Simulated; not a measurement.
# How the atoms sit in Mg₂B₂O₅

Mg₂B₂O₅ in the monoclinic space group P2₁/c, with a = 9.192 Å, b = 3.113 Å, c = 12.324 Å and β = 104.4°. Cell and atoms were relaxed with r²SCAN.

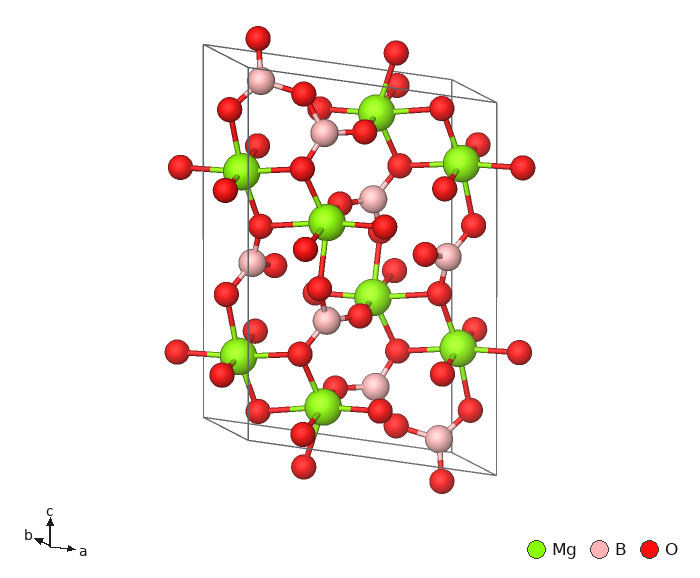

The frame is the conventional cell. Atoms beyond the cell are drawn where they complete the neighbours of those inside.

Of the 8 Mg atoms in the cell, 4 have six O neighbours, 1.98–2.26 Å away. The other 4 have six O neighbours, 2.02–2.15 Å away, at the corners of a distorted octahedron. Each B has three O neighbours, 1.34–1.42 Å away, in a flat triangle. The bonds link all atoms into one three-dimensional net.

With 4 formula units in a cell of 341.6 Å³ the density is 2.92 g/cm³. The run says nothing on whether this crystal structure is the stable one.

The run (cell relaxation, r2SCAN, Mg2B2O5, 36 atoms, k-mesh 3×9×3, cutoff 500 eV) took 2.9 min on 4 threads of Arm Neoverse V2, shared host.
